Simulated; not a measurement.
## Do the potentials matter for GW? BaTiO3 (Pm-3m) at Γ

How far do the atomic datasets move the G0W0 levels of BaTiO3 (Pm-3m)?

Program: an electronic-structure code. Level of theory: G0W0 on PBE, plane waves, several kinds of atomic data. Results are calculated unless marked as measured.

## (1) The starting structure

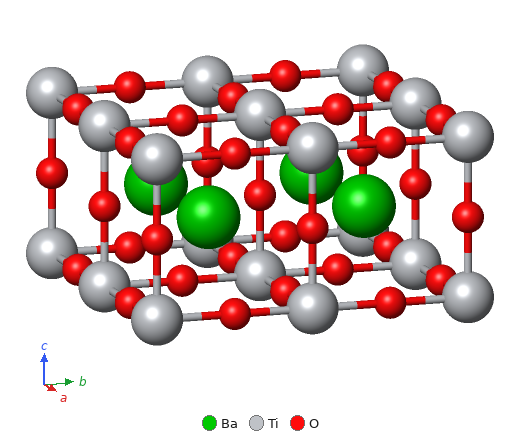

The starting structure, seen slightly off an axis (barium green, titanium light grey, oxygen red). 2×2×1 cells are drawn. Some periodic images of atoms are drawn too.

The cell and positions come from the Crystallography Open Database and are kept as given unless a step says otherwise. Spin-orbit coupling is left out unless a step names it.

## (2) PAW set soft_1 data

Now the one-shot GW correction: screening in the RPA, then the self-energy of the levels asked for. This step takes PAW set soft_1 files.

This step: G0W0 on PBE, plane waves, PAW; PAW set soft_1.

Contents of input.yaml:

```yaml
crystal:
  lattice:
    - [4.006, 0.0, 0.0]
    - [0.0, 4.006, 0.0]
    - [0.0, 0.0, 4.006]
  atoms:
    - { symbol: Ba, position: [0.5, 0.5, 0.5] }
    - { symbol: Ti, position: [0.0, 0.0, 0.0] }
    - { symbol: O, position: [0.5, 0.0, 0.0] }
    - { symbol: O, position: [0.0, 0.5, 0.0] }
    - { symbol: O, position: [0.0, 0.0, 0.5] }
kpoints:
  mp_grid: { grid: [4, 4, 4] }
hamiltonian:
  xc: pbe
  pseudopotentials: { kind: paw, paw: { folder: soft_1 } }
scf:
  occupations: { method: fixed }
gw:
  n_empty_bands: 268
  ecut_chi: 150.0
  qp_bands: [v6, c3]
  qp_kpoints: [[0, 0, 0]]
  screening: { model: contour_deformation }
```

The run is started by

```
$ dft run input.yaml --threads 3 --pin off --max-ram 92160MiB --backend cuda --events-out ev --progress --plain --runs-dir out --devices 1 --max-vram 13GiB
```

Numbers of over 12 decimals in the logs are rounded to 6 here.

What it wrote:

```text
GPUs: using 1 of 1 available (devices: 1).
Engine: dft, x86_64-unknown-linux-gnu
Pseudopotentials: kind: paw
Pseudopotential: Ba, paw, valence charge 10, recommended cutoff 420 eV (normal), soft_1/Ba.paw
Pseudopotential: Ti, paw, valence charge 12, recommended cutoff 420 eV (normal), soft_1/Ti.paw
Pseudopotential: O, paw, valence charge 6, recommended cutoff 420 eV (normal), soft_1/O.paw
Functional definition: PBE
  parameter kappa = 0.804
  parameter beta = 0.066725
  exchange = pbe_x(kappa = kappa, mu = beta*pi^2/3)
  correlation = pbe_c(beta = beta)
device memory: the entry about to start is reckoned to put 0.6 GiB on a device that reports 49.0 GiB free (of which the cap on the GPU budget leaves the run 13.0 GiB)
GPU FFT provider: cuFFT
GPU libraries: cuBLAS 13.8.2, cuFFT 12.4.0, cuSOLVER 12.3.4
Crystal: 5 atoms, lattice volume = 64.288 Å³
Basis set: ecut = 420 eV, 1237 PW (Γ)
Bands: 25, of which v1, the nominal top of the filled ones, is band 20 counted from 1 (19 counted from 0)
Symmetry: 48 space group operations
Space group: Pm-3m (ITA 221), of the structure as read, at distance tolerance 4.0e-5 Å
k-points: 10 of 64
Non-local potential: Ba, projectors of the file, l = 0: 3, l = 1: 2, l = 2: 2, l = 3: 2
Non-local potential: Ti, projectors of the file, l = 0: 3, l = 1: 2, l = 2: 3, l = 3: 1
Non-local potential: O, projectors of the file, l = 0: 2, l = 1: 2, l = 2: 1
PAW form: soft (Blöchl's): semilocal exchange-correlation on the pseudo side does not see the compensation charge
PAW one-centre angular grid: Ba, 194 points (default); XC on 64 Gauss nodes
PAW one-centre angular grid: Ti, 590 points (default); XC on 64 Gauss nodes
PAW one-centre angular grid: O, 110 points (default); XC on 64 Gauss nodes
Initial density: superposition of atomic densities (chi_scale 0.1, normalization cell, long waves kept (reshape's long-wave potential 0.00 eV rms))
Initial wavefunctions: pseudopotential atomic-orbital guess
GPU buffer pool allocated for 19683 grid points (all kernels)
GPU transforms: local potential and band sums: pruned to the plane-wave sphere, on 27×27×27
Functional: x = pbe(κ = 0.804, μ = 0.219515), c = pbe(β = 0.066725)
SCF iter   1: F=—  HF=-10160.049957 eV  |F-HF|=—  |Δ(HF+E_count)|=         —  Δρ=5.09e-2  dr2=2.06e0  ethr=3.10e-3  ⟨swp⟩=4.5  Hψ=957  notcnv=0  defer=17
preconditioner: auto → Resta (q_TF=auto, 2.521 Å⁻¹)  ε∞=5.8  [insulator: Δε(μ)=2.348 eV  Ē_g=11.561 eV  n_scr=18 (ndim 8)  ℏωp=25.4 eV  f_vac=0.000  ε∞_Penn≈5.8]
SCF iter   2: F=—  HF=-10159.753018 eV  |F-HF|=—  |Δ(HF+E_count)|=   2.97e-1  Δρ=2.44e-2  dr2=4.40e-1  ethr=3.10e-3  ⟨swp⟩=3.1  Hψ=526  notcnv=0  defer=11
SCF iter   3: F=—  HF=-10159.723390 eV  |F-HF|=—  |Δ(HF+E_count)|=   2.96e-2  Δρ=1.23e-2  dr2=1.18e-1  ethr=1.10e-3  ⟨swp⟩=2.0  Hψ=430  notcnv=0  defer=20
SCF iter   4: F=—  HF=-10159.719728 eV  |F-HF|=—  |Δ(HF+E_count)|=   3.66e-3  Δρ=8.62e-3  dr2=4.58e-2  ethr=2.96e-4  ⟨swp⟩=2.0  Hψ=416  notcnv=0  defer=21
SCF iter   5: F=—  HF=-10159.715141 eV  |F-HF|=—  |Δ(HF+E_count)|=   4.59e-3  Δρ=1.93e-3  dr2=2.14e-3  ethr=1.14e-4  ⟨swp⟩=2.0  Hψ=356  notcnv=0  defer=24
SCF iter   6: F=—  HF=-10159.715896 eV  |F-HF|=—  |Δ(HF+E_count)|=   7.55e-4  Δρ=3.59e-4  dr2=8.45e-5  ethr=5.34e-6  ⟨swp⟩=2.0  Hψ=373  notcnv=0  defer=25
SCF iter   7: F=—  HF=-10159.715938 eV  |F-HF|=—  |Δ(HF+E_count)|=   4.25e-5  Δρ=5.16e-5  dr2=1.58e-6  ethr=2.11e-7  ⟨swp⟩=2.4  Hψ=402  notcnv=0  defer=17
SCF iter   8: F=-10159.715939 eV  HF=-10159.715939 eV  |F-HF|=4.77e-8  |Δ(HF+E_count)|=   1.09e-6  Δρ=9.41e-6  dr2=7.39e-8  ethr=2.50e-10  ⟨swp⟩=6.9  Hψ=1171  notcnv=0
SCF 1 converged in 8 iterations: F = -10159.715939 eV  dr2 = 7.39e-8
[...]
device memory: the entry about to start is reckoned to put 0.7 GiB on a device that reports 47.6 GiB free (of which the cap on the GPU budget leaves the run 13.0 GiB)
NSCF: frozen V_eff on 10 k-points, pencils in batches of 32, up to order 100
[...]
device memory: the entry about to start is reckoned to put 4.0 GiB on a device that reports 47.3 GiB free (of which the cap on the GPU budget leaves the run 13.0 GiB)
NSCF: frozen V_eff on 10 k-points
G₀W₀ screening: q 1/10
[... further progress lines ...]
SCF converged after 8 iterations
Free energy (F): -10159.715939 eV
Harris-Foulkes:  -10159.715939 eV  (|F-HF|=4.77e-8)
Internal energy: -10159.715939 eV  (E = F + TS)
E sigma→0 (E₀):  -10159.715939 eV
Fermi energy:    10.237247 eV
--- Per-component energies (eV) ---
  E_band       = -143.029102
  E_kinetic    = 946.231083
  E_local      = -2175.783102  (includes V_loc(G=0)·N_el)
  E_nonlocal   = 307.128455
  E_hartree    = 836.196376
  E_xc         = -532.782574
  E_vxc        = -552.554998  (∫ρ·V_xc dr)
  E_paw        = -6722.302124  (= ΣΔE_a)
  E_vpaw       = -340.441592  (= ΣTr[D̂ρ^β])
  E_aug_tail   = 0.002149  (compensation charges beyond the density's cutoff)
  E_ewald      = -2818.406203
  E_smearing   = -0.000000  (= −TS)
  E_closure    = -0.000000  (closes the sum)
  Σ components = -10159.715939   (vs F -10159.715939, Δ=0.00e0)
--- Band table (eV; the first three rows and the last of 10) ---
  k-point 0: bands = [... 16 lower, 9.1355, 10.1341, 10.1341, 10.1341, 12.0283, 12.0283, 12.0283, 14.1698, ... 1 higher]
  k-point 1: bands = [... 16 lower, 8.7298, 9.0479, 9.8070, 9.8070, 12.0900, 12.9724, 12.9724, 14.1722, ... 1 higher]
  k-point 2: bands = [... 16 lower, 8.4306, 8.4306, 9.5693, 9.5693, 12.1541, 13.7397, 13.7397, 14.1745, ... 1 higher]
  k-point 9: bands = [... 16 lower, 7.8966, 10.2372, 10.2372, 10.2372, 14.4133, 14.4133, 14.4133, 17.0654, ... 1 higher]
--- G₀W₀: contour deformation, 7 samples at zero and on the imaginary axis and 1 off it, 64 q-points, 268 empty bands' worth ---
  eigenvalues of the whole cell's RPA ε∞ on this k-mesh (on a slab, of 1 + 4πα/V) = 7.0042, 7.0042, 7.0042; static W/v taken at q = 0 is 0.142770
  bands read: the sum over 288 bands ends inside a degenerate multiplet in 3 slots, whose members it reads at an even weight; the widest, k=0: bands 288 to 289 (counted from 1) at 1/2 each
    ik  band        ε_KS         Σx   Σc(E_QP)       V_xc       Z   E_QP_lin       E_QP  E_QP is
     0    15      9.1355   -24.6745     4.8525   -19.4432  0.6902     8.7521     8.7567  root
     0    16      9.1355   -24.6745     4.8525   -19.4432  0.6902     8.7521     8.7567  root
     0    17      9.1355   -24.6745     4.8525   -19.4432  0.6902     8.7521     8.7567  root
     0    18     10.1341   -26.0321     4.4355   -21.2782  0.7166     9.8135     9.8158  root
     0    19     10.1341   -26.0321     4.4355   -21.2782  0.7166     9.8135     9.8158  root
     0    20     10.1341   -26.0321     4.4355   -21.2782  0.7166     9.8135     9.8158  root
     0    21     12.0283   -12.6294    -6.5995   -20.2840  0.7253    13.1108    13.0835  root
     0    22     12.0283   -12.6294    -6.5995   -20.2840  0.7253    13.1108    13.0835  root
     0    23     12.0283   -12.6294    -6.5995   -20.2840  0.7253    13.1108    13.0835  root
```

The job ended after 8.4 s (1 × NVIDIA H100 80GB HBM3 (shared by 6 runs) with 3 threads of AMD EPYC 7R13 (Zen 3), shared host; peak memory 1.2 GiB).

This step gave:

* bands summed: 288
* RPA ε∞ on this mesh (eigenvalues): 7.004, 7.004, 7.004
* plane waves in the screening matrix: 257
* q-points in the mesh: 64
* least direct G0W0 gap on the computed points: 3.268 eV

## (3) Hard PAW data

This step: G0W0 on PBE, plane waves, PAW.

input.yaml, as its differences from that of step 2:

```diff
@@ -15,3 +15,3 @@
   xc: pbe
-  pseudopotentials: { kind: paw, paw: { folder: soft_1 } }
+  pseudopotentials: { kind: paw, source: dft }
 scf:
```

What it wrote:

```text
GPUs: using 1 of 1 available (devices: 1).
[...]
GPU FFT provider: cuFFT
GPU libraries: cuBLAS 13.8.2, cuFFT 12.4.0, cuSOLVER 12.3.4
Crystal: 5 atoms, lattice volume = 64.288 Å³
Basis set: ecut = 930 eV, 4139 PW (Γ)
Bands: 25, of which v1, the nominal top of the filled ones, is band 20 counted from 1 (19 counted from 0)
[... 1 set-up line left out ...]
[...]
k-points: 10 of 64
[...]
GPU buffer pool allocated for 91125 grid points (all kernels)
[...]
SCF iter   1: F=—  HF=-10146.763119 eV  |F-HF|=—  |Δ(HF+E_count)|=         —  Δρ=9.45e-2  dr2=7.80e0  ethr=3.10e-3  ⟨swp⟩=4.1  Hψ=986  notcnv=0  defer=12
[...]
SCF iter  10: F=-10144.557990 eV  HF=-10144.557990 eV  |F-HF|=6.48e-9  |Δ(HF+E_count)|=   1.71e-7  Δρ=3.48e-6  dr2=9.02e-9  ethr=2.50e-10  ⟨swp⟩=8.4  Hψ=1170  notcnv=0
SCF 1 converged in 10 iterations: F = -10144.557990 eV  dr2 = 9.02e-9
[...]
NSCF: frozen V_eff on 10 k-points, pencils in batches of 32, up to order 100
[...]
NSCF: frozen V_eff on 10 k-points
G₀W₀ screening: q 1/10
[... further progress lines ...]
SCF converged after 10 iterations
Free energy (F): -10144.557990 eV
[...]
Internal energy: -10144.557990 eV  (E = F + TS)
E sigma→0 (E₀):  -10144.557990 eV
Fermi energy:    10.294036 eV
[...]
--- Band table (eV; the first three rows and the last of 10) ---
  k-point 0: bands = [... 16 lower, 9.1873, 10.1827, 10.1827, 10.1827, 12.0745, 12.0745, 12.0745, 14.2187, ... 1 higher]
  k-point 1: bands = [... 16 lower, 8.7818, 9.0980, 9.8561, 9.8561, 12.1366, 13.0213, 13.0213, 14.2213, ... 1 higher]
  k-point 2: bands = [... 16 lower, 8.4834, 8.4834, 9.6187, 9.6187, 12.2012, 13.7916, 13.7916, 14.2236, ... 1 higher]
  k-point 9: bands = [... 16 lower, 7.9481, 10.2940, 10.2940, 10.2940, 14.4673, 14.4673, 14.4673, 17.1154, ... 1 higher]
[...]
0    15      9.1873   -24.6768     4.8278   -19.4452  0.6899     8.7782     8.7836  root
     0    16      9.1873   -24.6768     4.8278   -19.4452  0.6899     8.7782     8.7836  root
     0    17      9.1873   -24.6768     4.8278   -19.4452  0.6899     8.7782     8.7836  root
     0    18     10.1827   -26.0246     4.4050   -21.2683  0.7163     9.8286     9.8314  root
     0    19     10.1827   -26.0246     4.4050   -21.2683  0.7163     9.8286     9.8314  root
     0    20     10.1827   -26.0246     4.4050   -21.2683  0.7163     9.8286     9.8314  root
     0    21     12.0745   -12.6187    -6.6159   -20.2685  0.7254    13.1345    13.1085  root
     0    22     12.0745   -12.6187    -6.6159   -20.2685  0.7254    13.1345    13.1085  root
     0    23     12.0745   -12.6187    -6.6159   -20.2685  0.7254    13.1345    13.1085  root
```

Wall time 16 s (1 × NVIDIA H100 80GB HBM3 (shared by 6 runs) with 3 threads); peak memory 1.3 GiB; 17 s of CPU time.

Numbers from this step:

```
bands summed                                 : 288
RPA ε∞ on this mesh (eigenvalues)            : 7.010, 7.010, 7.010
plane waves in the screening matrix          : 257
q-points in the mesh                         : 64
least direct G0W0 gap on the computed points : 3.277 eV
```

## (4) Norm-conserving data

This step: G0W0 on PBE, plane waves, norm-conserving pseudopotentials.

input.yaml, as its differences from that of step 3:

```diff
@@ -15,3 +15,3 @@
   xc: pbe
-  pseudopotentials: { kind: paw, source: dft }
+  pseudopotentials: { kind: nc }
 scf:
```

What it wrote:

```text
GPUs: using 1 of 1 available (devices: 1).
[...]
GPU FFT provider: cuFFT
GPU libraries: cuBLAS 13.8.2, cuFFT 12.4.0, cuSOLVER 12.3.4
Crystal: 5 atoms, lattice volume = 64.288 Å³
Basis set: ecut = 1240 eV, 6403 PW (Γ)
Bands: 25, of which v1, the nominal top of the filled ones, is band 20 counted from 1 (19 counted from 0)
[... 1 set-up line left out ...]
[...]
k-points: 10 of 64
[...]
0    18     10.1891   -26.0439     4.4160   -21.2776  0.7165     9.8361     9.8388  root
     0    19     10.1891   -26.0439     4.4160   -21.2776  0.7165     9.8361     9.8388  root
     0    20     10.1891   -26.0439     4.4160   -21.2776  0.7165     9.8361     9.8388  root
     0    21     12.0882   -12.5855    -6.6008   -20.2307  0.7258    13.1591    13.1326  root
     0    22     12.0882   -12.5855    -6.6008   -20.2307  0.7258    13.1591    13.1326  root
     0    23     12.0882   -12.5855    -6.6008   -20.2307  0.7258    13.1591    13.1326  root
[key lines of the parts left out:]
SCF converged after 8 iterations
Free energy (F): -3780.634697 eV
Fermi energy:    10.302197 eV
```

Wall time 13 s (1 × NVIDIA H100 80GB HBM3 (shared by 6 runs) with 3 threads); peak memory 1.4 GiB.

Numbers from this step:

| Property | Result |
| --- | --- |
| bands summed | 288 |
| RPA ε∞ on this mesh (eigenvalues) | 6.986, 6.986, 6.986 |
| plane waves in the screening matrix | 257 |
| least direct G0W0 gap on the computed points | 3.294 eV |

## (5) All-electron data

This step: G0W0 on PBE, plane waves, all-electron datasets made for the crystal.

input.yaml, as its differences from that of step 4:

```diff
@@ -15,3 +15,3 @@
   xc: pbe
-  pseudopotentials: { kind: nc }
+  pseudopotentials: { kind: all_electron }
 scf:
```

What it wrote:

```text
GPUs: using 1 of 1 available (devices: 1).
[...]
GPU FFT provider: cuFFT
GPU libraries: cuBLAS 13.8.2, cuFFT 12.4.0, cuSOLVER 12.3.4
Crystal: 5 atoms, lattice volume = 64.288 Å³
Basis set: ecut = 2970 eV, 23583 PW (Γ), exchange–correlation on 144×144×144 points (8 copies of the dense FFT grid, shifted against one another)
Bands: 62, of which v1, the nominal top of the filled ones, is band 51 counted from 1 (50 counted from 0)
[...]
0    49     15.6007   -26.0218     4.3977   -21.2692  0.7168    15.2430    15.2458  root
     0    50     15.6007   -26.0218     4.3977   -21.2692  0.7168    15.2430    15.2458  root
     0    51     15.6007   -26.0218     4.3977   -21.2692  0.7168    15.2430    15.2458  root
     0    52     17.4918   -12.6186    -6.6257   -20.2731  0.7258    18.5459    18.5206  root
     0    53     17.4918   -12.6186    -6.6257   -20.2731  0.7258    18.5459    18.5206  root
     0    54     17.4918   -12.6186    -6.6257   -20.2731  0.7258    18.5459    18.5206  root
[key lines of the parts left out:]
SCF converged after 12 iterations
Free energy (F): -250758.784277 eV
Fermi energy:    15.711362 eV
```

Run time: 32 s. Hardware: 1 × NVIDIA H100 80GB HBM3 (shared by 6 runs) with 3 threads; peak memory 3.5 GiB.

Numbers from this step:

```yaml
bands_summed: 319
rpa_eps_infinity_on_this_mesh_eigenvalues: 7.014, 7.014, 7.014
plane_waves_in_the_screening_matrix: 257
least_direct_g0w0_gap_on_the_computed_points: 3.275 eV
```

## (6) The levels at Γ

PBE levels at Γ, in eV from the top filled level at Γ, which need not be the valence top:

| band | PAW set soft_1 | hard PAW | norm-conserving | all-electron |
| --- | --- | --- | --- | --- |
| v6 | -0.999 | -0.995 | -0.993 | -0.996 |
| v5 | -0.999 | -0.995 | -0.993 | -0.996 |
| v4 | -0.999 | -0.995 | -0.993 | -0.996 |
| v3 | 0.000 | 0.000 | 0.000 | 0.000 |
| v2 | 0.000 | 0.000 | 0.000 | 0.000 |
| v1 | 0.000 | 0.000 | 0.000 | 0.000 |
| c1 | 1.894 | 1.892 | 1.899 | 1.891 |
| c2 | 1.894 | 1.892 | 1.899 | 1.891 |
| c3 | 1.894 | 1.892 | 1.899 | 1.891 |

G0W0 levels at Γ, in eV from the top filled level at Γ, which need not be the valence top:

| band | PAW set soft_1 | hard PAW | norm-conserving | all-electron |
| --- | --- | --- | --- | --- |
| v6 | -1.059 | -1.048 | -1.047 | -1.047 |
| v5 | -1.059 | -1.048 | -1.047 | -1.047 |
| v4 | -1.059 | -1.048 | -1.047 | -1.047 |
| v3 | 0.000 | 0.000 | 0.000 | 0.000 |
| v2 | 0.000 | 0.000 | 0.000 | 0.000 |
| v1 | 0.000 | 0.000 | 0.000 | 0.000 |
| c1 | 3.268 | 3.277 | 3.294 | 3.275 |
| c2 | 3.268 | 3.277 | 3.294 | 3.275 |
| c3 | 3.268 | 3.277 | 3.294 | 3.275 |

Times are wall times on 1 × NVIDIA H100 80GB HBM3 (shared by 6 runs) with 3 threads of AMD EPYC 7R13 (Zen 3), shared host, good to a factor of about two.

| data | cutoff (eV) | plane waves | electrons | time | host memory (GiB) |
| --- | --- | --- | --- | --- | --- |
| PAW set soft_1 | 420 | 1237 | 40.0 | 8.4 s | 1.2 |
| hard PAW | 930 | 4139 | 40.0 | 16 s | 1.3 |
| norm-conserving | 1240 | 6403 | 40.0 | 13 s | 1.4 |
| all-electron | 2970 | 23583 | 102.0 | 32 s | 3.5 |

## (7) What came out

```
PAW set soft_1  : direct gap at Γ 3.27 eV (start 1.89 eV)
hard PAW        : direct gap at Γ 3.28 eV (start 1.89 eV)
norm-conserving : direct gap at Γ 3.29 eV (start 1.90 eV)
all-electron    : direct gap at Γ 3.27 eV (start 1.89 eV)
settings        : 4×4×4 mesh, 268 empty bands, screening to 150 eV
```

Against the all-electron run, the direct G0W0 gap at Γ differs by −0.01 eV (PAW set soft_1), +0.002 eV (hard PAW) and +0.02 eV (norm-conserving), and the starting gap by +0.003, +0.001 and +0.01 eV. The largest difference in any level is +0.02 eV, for c1 on norm-conserving data. All runs share mesh, empty bands and screening cutoff, which are modest; harder data converge more slowly in bands, so part of the differences is basis error. This is the ideal cubic cell; many perovskites, halides above all, are cubic only on average, and local tilts or off-centring can widen the gap. The many-body steps are scalar-relativistic: spin-orbit coupling is not in them.

[Paths, hosts, dates, memory and timing lines, banners, echoed tables and standing remarks are left out of the program output.]

[Logs are printed without paths, hosts, clocks, repeated set-up lines and the standing remarks that a program may print on its own settings, such as how far it seeks lower states.]

[Runs of the session that timed out or met a known fault of the program may be left out.]

[Cells called generated may have been cut or substituted from an entry of the Crystallography Open Database or the Materials Project.]

[Hosts, paths, dates, database ids (printed as entryN), source tags and the programs' standing remarks are cut or masked in the printed files.]
